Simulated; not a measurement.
# Pb on the Ba site in BaZrO₃: how the atoms around it move

Pb on the Ba site in BaZrO₃, a crystal with space group Pm3̄m: charge state +1, in a supercell of 40 atoms whose total spin moment was set to 1 μB. The atoms were relaxed with r²SCAN.

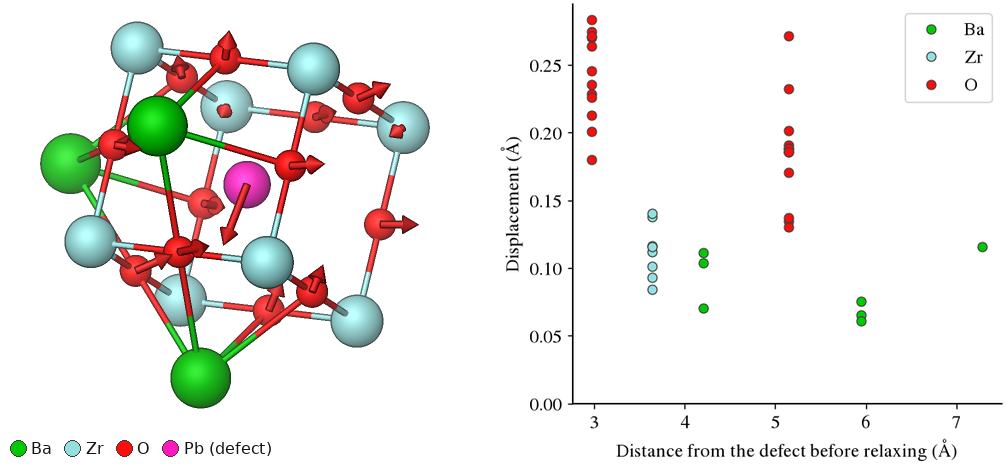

Left: the surroundings of the defect before relaxing, with arrows 3 times as long as the displacements. Right: how far each other atom moves.

The nearest neighbours of the Pb atom are twelve O. Some of them move toward it and others away: O from 2.97 Å to 2.36–3.59 Å. Four Zr from farther out come as near as that, 3.43–3.46 Å away. Pb itself leaves the site's centre by 0.47 Å. The largest displacement of another atom is 0.28 Å; beyond 4.2 Å, half the shortest distance between a defect and its periodic image, no atom moves by more than 0.28 Å.

Cost of the run (relaxation of atoms, r2SCAN, spin-polarised, Ba7Zr8PbO24, 40 atoms, charge +1, k-mesh 1×1×1, cutoff 500 eV): 3.4 min of wall time on 4 threads of Arm Neoverse V2, shared host.
